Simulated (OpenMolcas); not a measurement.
Multiconfigurational calculation, with input and output: Re⁵⁺

Re⁵⁺. Computed at this level: state-averaged CASSCF, active space 2 electrons in the shell 5d, basis ANO-RCC-VTZP, DKH2 scalar Hamiltonian, spin-orbit coupling by RASSI with atomic mean-field integrals (OpenMolcas).

Input file:
```
&GATEWAY
Coord
1

Re 0.0 0.0 0.0
Basis=ANO-RCC-VTZP
Group=XYZ
NoMove
AngMom=0.0 0.0 0.0
AMFI
&SEWARD
&RASSCF
FileOrb=start.orb
Symmetry=1
Spin=3
nActEl=2 0 0
Inactive=15 19
Ras2=5 0
CIRoot=10 10 1
SDav=10
CIMx=300
Iter=120 100
PrWF=0.3
OrbListing=Nothing
MaxOrb=0
Atom
>>> COPY $Project.JobIph JOB001
&RASSCF
FileOrb=start.orb
Symmetry=1
Spin=1
nActEl=2 0 0
Inactive=15 19
Ras2=5 0
CIRoot=15 15 1
SDav=15
CIMx=300
Iter=120 100
PrWF=0.3
OrbListing=Nothing
MaxOrb=0
Atom
>>> COPY $Project.JobIph JOB002
&RASSI
NrOfJobIphs=2 10 15
1 2 3 4 5 6 7 8 9 10
1 2 3 4 5 6 7 8 9 10 11 12 13 14 15
IphNames
JOB001
JOB002
EJob
SpinOrbit
DIPRint=1.0
SOCoupling=1000.0
Subsets=2
MEES
Property=10
'ANGMOM' 1 'ANGMOM' 2 'ANGMOM' 3 'MLTPL  1' 1 'MLTPL  1' 2 'MLTPL  1' 3
'AMFI' 1 'AMFI' 2 'AMFI' 3 'MLTPL  2' 6
SOProperty=3
'ANGMOM' 1 'ANGMOM' 2 'ANGMOM' 3
```

The file start.orb holds starting orbitals from an earlier step. A driver script formed the levels outside the program, from RASSI's spin-orbit matrix and the active-space energies, averaged over the components of each term or state.

Hardware: 1 CPU thread, shared host.

Run as:
```bash
OMP_NUM_THREADS=1 MOLCAS_MEM=2252 MOLCAS_PROJECT=a pymolcas a.inp > a.log  # once for each step of the input, in one work folder
```

Output (extracts):
```
--- SEWARD ---
Basis set label: RE.ANO-RCC...8S7P5D3F2G1H.

      Electronic valence basis set:
      ------------------
      Associated Effective Charge  75.000000 au
      Associated Actual Charge     75.000000 au
      Nuclear Model: Point charge

      Shell  nPrim  nBasis  Cartesian Spherical Contaminant
         s      24       8        X
         p      21       7        X
         d      15       5                 X
         f      11       3                 X
         g       4       2                 X
         h       2       1                 X
                  Relativistic Douglas-Kroll-Hess integrals:
                    - DKH order of Hamiltonian: 2
                    - DKH order of Properties : 0
                  Atomic mean-field integrals
--- RASSCF ---
Wave function specifications:
      -----------------------------

      Number of closed shell electrons          68
      Number of electrons in active shells       2
      Max number of holes in RAS1 space          0
      Max nr of electrons in RAS3 space          0
      Number of inactive orbitals               34
      Number of active orbitals                  5
      Number of secondary orbitals              65
      Spin quantum number                      1.0
      State symmetry                             1
Orbital specifications:
      -----------------------

      Symmetry species                           1   2
                                                ag  au
      Frozen orbitals                            0   0
      Inactive orbitals                         15  19
      Active orbitals                            5   0
      RAS1 orbitals                              0   0
      RAS2 orbitals                              5   0
      RAS3 orbitals                              0   0
      Secondary orbitals                        31  34
      Deleted orbitals                           0   0
      Number of basis functions                 51  53
      Number of CSFs                            10
      Number of root(s) required                10
      Iter CI   SX   CI       RASSCF       Energy    max ROT     max BLB   max BLB  Level Ln srch  Step   QN
          iter iter root      energy       change     param      element    value   shift minimum  type update
 Nr of preliminary CI iterations:   1
      Total energies have been shifted. Add               -16000.00 au
        1   1    2    0  -671.41390071    0.00E+00   1.76E-08   15  23 1 -1.58E-07   0.00   0.00    SX    NO
        2   1    2    0  -671.41390071   -3.27E-11  -4.06E-09   14  37 2  6.66E-08   0.00   0.00    SX    NO
        3   1    2    0  -671.41390071    0.00E+00  -4.57E-09   14  30 2  5.89E-08   0.00   0.00    SX    NO
        4   1    2    0  -671.41390071   -1.82E-11  -3.94E-09   14  37 2  5.28E-08   0.00   0.00    SX    NO
      Convergence after  4 iterations
        5   1    2    0  -671.41390071    1.09E-11  -3.94E-09   14  30 2  4.57E-08   0.00   0.00    SX    NO
      Natural orbitals and occupation numbers for root  1
      sym 1:   0.857305   0.142695  -0.000000   0.857305   0.142695
      Natural orbitals and occupation numbers for root  2
      sym 1:   0.000000   0.204504   0.204504   0.795496   0.795496
      Natural orbitals and occupation numbers for root  3
      sym 1:   0.990389   0.990389   0.000000   0.009611   0.009611
::    RASSCF root number  1 Total energy: -16671.43180113
::    RASSCF root number  2 Total energy: -16671.43180113
::    RASSCF root number  3 Total energy: -16671.43180113
::    RASSCF root number  4 Total energy: -16671.43180113
::    RASSCF root number  5 Total energy: -16671.43180113
::    RASSCF root number  6 Total energy: -16671.43180113
::    RASSCF root number  7 Total energy: -16671.43180113
::    RASSCF root number  8 Total energy: -16671.37213306
::    RASSCF root number  9 Total energy: -16671.37213306
::    RASSCF root number 10 Total energy: -16671.37213306
--- RASSCF ---
Wave function specifications:
      -----------------------------

      Number of closed shell electrons          68
      Number of electrons in active shells       2
      Max number of holes in RAS1 space          0
      Max nr of electrons in RAS3 space          0
      Number of inactive orbitals               34
      Number of active orbitals                  5
      Number of secondary orbitals              65
      Spin quantum number                      0.0
      State symmetry                             1
Orbital specifications:
      -----------------------

      Symmetry species                           1   2
                                                ag  au
      Frozen orbitals                            0   0
      Inactive orbitals                         15  19
      Active orbitals                            5   0
      RAS1 orbitals                              0   0
      RAS2 orbitals                              5   0
      RAS3 orbitals                              0   0
      Secondary orbitals                        31  34
      Deleted orbitals                           0   0
      Number of basis functions                 51  53
      Number of CSFs                            15
      Number of root(s) required                15
      Iter CI   SX   CI       RASSCF       Energy    max ROT     max BLB   max BLB  Level Ln srch  Step   QN
          iter iter root      energy       change     param      element    value   shift minimum  type update
 Nr of preliminary CI iterations:   1
      Total energies have been shifted. Add               -16000.00 au
        1   1    5    0  -671.35220232    0.00E+00  -7.87E-03   19  27 1 -3.68E-03*  0.00   0.00    SX    NO
        2   1    7    0  -671.35237132   -1.69E-04*  1.12E-03   17  23 2 -2.15E-03*  0.00   0.00    SX    NO
        3   1    7    0  -671.35237554   -4.21E-06*  3.40E-04   14  30 2 -1.78E-03*  0.00   0.00    SX    NO
        4   1    7    0  -671.35237585   -3.14E-07*  1.73E-04   14  30 2  1.69E-03*  0.00   0.00    SX    NO
        5   1    7    0  -671.35237604   -1.91E-07*  8.40E-05   14  30 2 -1.61E-03*  0.00   0.51    LS   YES
        6   1    5    0  -671.35237763   -1.59E-06*  1.08E-05   17  23 2 -1.10E-05   0.00   1.00    QN   YES
        7   1    4    0  -671.35237763   -4.87E-10   1.71E-06    7  26 2 -1.90E-06   0.00   0.88    QN   YES
      Convergence after  7 iterations
        8   1    4    0  -671.35237763   -3.64E-12   1.71E-06   15  22 1 -1.64E-07   0.00   0.88    QN   YES
      Natural orbitals and occupation numbers for root  1
      sym 1:   0.571429   0.482680   0.366474   0.571429   0.007989
      Natural orbitals and occupation numbers for root  2
      sym 1:   0.003628   0.571429   0.571429   0.387450   0.466065
      Natural orbitals and occupation numbers for root  3
      sym 1:   0.571429   0.473632   0.571429   0.005369   0.378142
::    RASSCF root number  1 Total energy: -16671.37895154
::    RASSCF root number  2 Total energy: -16671.37895154
::    RASSCF root number  3 Total energy: -16671.37895154
::    RASSCF root number  4 Total energy: -16671.37895154
::    RASSCF root number  5 Total energy: -16671.37895154
::    RASSCF root number  6 Total energy: -16671.35124642
::    RASSCF root number  7 Total energy: -16671.35124642
::    RASSCF root number  8 Total energy: -16671.35124642
::    RASSCF root number  9 Total energy: -16671.35124642
::    RASSCF root number 10 Total energy: -16671.35124642
::    RASSCF root number 11 Total energy: -16671.35124642
::    RASSCF root number 12 Total energy: -16671.35124642
::    RASSCF root number 13 Total energy: -16671.35124642
::    RASSCF root number 14 Total energy: -16671.35124642
::    RASSCF root number 15 Total energy: -16671.22968899
--- RASSI ---
SPIN-FREE ENERGIES:
  (Shifted by EMIN (a.u.) =     -16671.4318011297)

 SF State       Relative EMIN(au)   Rel lowest level(eV)    D:o, cm**(-1)      L_eff

     1             0.0000000000        0.0000000000              0.0000         3.0
     2             0.0000000000        0.0000000000              0.0000         3.0
     3             0.0000000000        0.0000000000              0.0000         3.0
     4             0.0000000000        0.0000000000              0.0000         3.0
     5             0.0000000000        0.0000000000              0.0000         3.0
     6             0.0000000000        0.0000000000              0.0000         3.0
     7             0.0000000000        0.0000000000              0.0000         3.0
    11             0.0528495856        1.4381104864          11599.1433         2.0
    12             0.0528495856        1.4381104864          11599.1433         2.0
    13             0.0528495856        1.4381104864          11599.1433         2.0
    14             0.0528495856        1.4381104864          11599.1433         2.0
    15             0.0528495856        1.4381104864          11599.1433         2.0
    10             0.0596680724        1.6236509637          13095.6282         1.0
     8             0.0596680724        1.6236509637          13095.6282         1.0
     9             0.0596680724        1.6236509637          13095.6282         1.0
    16             0.0805547079        2.1920052708          17679.7148         4.0
    17             0.0805547079        2.1920052708          17679.7148         4.0
    18             0.0805547079        2.1920052708          17679.7148         4.0
    19             0.0805547079        2.1920052708          17679.7148         4.0
    20             0.0805547079        2.1920052708          17679.7148         4.0
    21             0.0805547079        2.1920052708          17679.7148         4.0
    22             0.0805547079        2.1920052708          17679.7148         4.0
    23             0.0805547079        2.1920052708          17679.7148         4.0
    24             0.0805547079        2.1920052708          17679.7148         4.0
    25             0.2021121385        5.4997514670          44358.4871         0.0
     Dipole printing threshold changed to   1.00000000E+00
Eigenvalues of complex Hamiltonian:
   -----------------------------------
  (Shifted by EMIN (a.u.) =     -16671.4318011297)

 SO State       Relative EMIN(au)   Rel lowest level(eV)    D:o, cm**(-1)     J-value

     1            -0.0456682657        0.0000000000              0.0000         1.7
     2            -0.0456682657        0.0000000000              0.0000         1.2
     3            -0.0456682657        0.0000000000              0.0000         1.8
     4            -0.0456682657        0.0000000000              0.0000         1.2
     5            -0.0456682657        0.0000000000              0.0000         1.8
     6            -0.0092242053        0.9916934043           7998.5467         2.7
     7            -0.0092242053        0.9916934043           7998.5467         2.0
     8            -0.0092242053        0.9916934043           7998.5467         2.3
     9            -0.0092242053        0.9916934043           7998.5467         2.5
    10            -0.0092242053        0.9916934043           7998.5467         2.3
    11            -0.0092242053        0.9916934043           7998.5467         2.1
    12            -0.0092242053        0.9916934043           7998.5467         2.6
    13             0.0219176815        1.8391073132          14833.4008         1.7
    14             0.0219176815        1.8391073132          14833.4008         3.5
    15             0.0219176815        1.8391073132          14833.4008         3.4
    16             0.0219176815        1.8391073132          14833.4008         3.8
    17             0.0219176815        1.8391073132          14833.4008         3.3
    18             0.0219176815        1.8391073132          14833.4008         3.7
    19             0.0219176815        1.8391073132          14833.4008         3.5
    20             0.0219176815        1.8391073132          14833.4008         3.3
    21             0.0219176815        1.8391073132          14833.4008         1.7
    22             0.0294904657        2.0451732691          16495.4349         0.0
    23             0.0394185235        2.3153294849          18674.3917         1.3
    24             0.0394185235        2.3153294849          18674.3917         1.8
    25             0.0394185235        2.3153294849          18674.3917         1.7
    26             0.0394185235        2.3153294848          18674.3917         1.3
    27             0.0394185235        2.3153294849          18674.3917         1.7
    28             0.0504438671        2.6153443680          21094.1749         0.6
    29             0.0504438671        2.6153443680          21094.1749         1.0
    30             0.0504438671        2.6153443680          21094.1749         0.6
    31             0.0863096423        3.5913018319          28965.8027         3.7
    32             0.0863096423        3.5913018319          28965.8027         3.6
    33             0.0863096423        3.5913018319          28965.8027         3.5
    34             0.0863096423        3.5913018319          28965.8027         3.2
    35             0.0863096423        3.5913018319          28965.8027         2.4
    36             0.0863096423        3.5913018319          28965.8027         3.1
    37             0.0863096423        3.5913018319          28965.8027         3.5
    38             0.0863096423        3.5913018319          28965.8027         2.6
    39             0.0863096423        3.5913018319          28965.8027         2.9
    40             0.0910947843        3.7215121782          30016.0200         1.7
    41             0.0910947843        3.7215121782          30016.0200         1.1
Weights of the five most important spin-orbit-free states for each spin-orbit state.

 SO State  Total energy (au)           Spin-free states, spin, and weights
 -------------------------------------------------------------------------------------------------------
    1        -0.045668       7 1.0  0.2848    6 1.0  0.1595    5 1.0  0.1585    2 1.0  0.1147    4 1.0  0.1045
    2        -0.045668       1 1.0  0.2710    2 1.0  0.2688    6 1.0  0.1262    5 1.0  0.1061   13 0.0  0.0697
    3        -0.045668       5 1.0  0.2865    7 1.0  0.2255    3 1.0  0.1902    1 1.0  0.0757   12 0.0  0.0682
    4        -0.045668       4 1.0  0.2421    1 1.0  0.2141    3 1.0  0.2082    6 1.0  0.0843   15 0.0  0.0806
    5        -0.045668       6 1.0  0.2516    4 1.0  0.1957    3 1.0  0.1854    2 1.0  0.1649    5 1.0  0.0559
    6        -0.009224       7 1.0  0.5486    1 1.0  0.1604    3 1.0  0.0904    4 1.0  0.0837    5 1.0  0.0409
    7        -0.009224       6 1.0  0.3095    1 1.0  0.2190    7 1.0  0.2123    5 1.0  0.1237    3 1.0  0.0866
    8        -0.009224       5 1.0  0.4020    3 1.0  0.1711    1 1.0  0.1250    6 1.0  0.1048    4 1.0  0.0761
    9        -0.009224       2 1.0  0.2240    3 1.0  0.1939    6 1.0  0.1724    4 1.0  0.1566    1 1.0  0.1191
   10        -0.009224       4 1.0  0.2697    2 1.0  0.2196    5 1.0  0.1756    6 1.0  0.1335    3 1.0  0.1145
   11        -0.009224       4 1.0  0.2516    1 1.0  0.2405    6 1.0  0.1343    2 1.0  0.1131    3 1.0  0.1021
   12        -0.009224       2 1.0  0.3203    3 1.0  0.2413    4 1.0  0.1307    6 1.0  0.1094    1 1.0  0.0854
```

Spin-orbit levels, grouped by J and assigned:

```
Configuration                Level  E (cm⁻¹)  LS purity (%)  Landé g
          5d²                  ³F₂         0             91    0.699
          5d²                  ³F₃     7,999            100    1.084
          5d²                  ³F₄    14,830             91    1.228
          5d²                  ³P₀    16,500             94        –
          5d²  J = 2 (even, mixed)    18,670             51    1.185
          5d²                  ³P₁    21,090            100    1.501
          5d²                  ¹G₄    28,970             91    1.022
          5d²                  ³P₂    30,020             58    1.283
          5d²                  ¹S₀    56,960             94        –
```

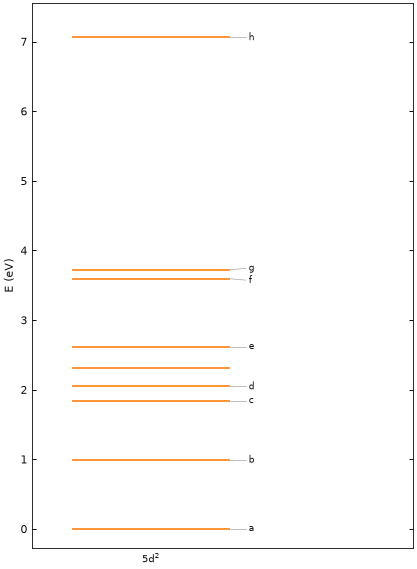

Figure 1. The lowest computed levels of Re VI (Re⁵⁺), 8 of them lettered. a: 5d² ³F₂ at 0; b: 5d² ³F₃ at 0.992 eV; c: 5d² ³F₄ at 1.84 eV; d: 5d² ³P₀ at 2.05 eV; e: 5d² ³P₁ at 2.62 eV; f: 5d² ¹G₄ at 3.59 eV; g: 5d² ³P₂ at 3.72 eV; h: 5d² ¹S₀ at 7.06 eV.

Summary:

- outcome: converged
- lowest level: 5d² ³F₂
- first excited level: 5d² ³F₃, 7,999 cm⁻¹
- energy of the lowest spin-free term: −16671.43180 hartree
- energy of the lowest spin-orbit level: −16671.47747 hartree
- largest spread among components of a term: 0.0 cm⁻¹
- wall time: 14 s

Notes:

Without dynamic correlation the splittings between terms come out too large, often by 20 to 50 %. To bear in mind: only configurations of the active space are included.
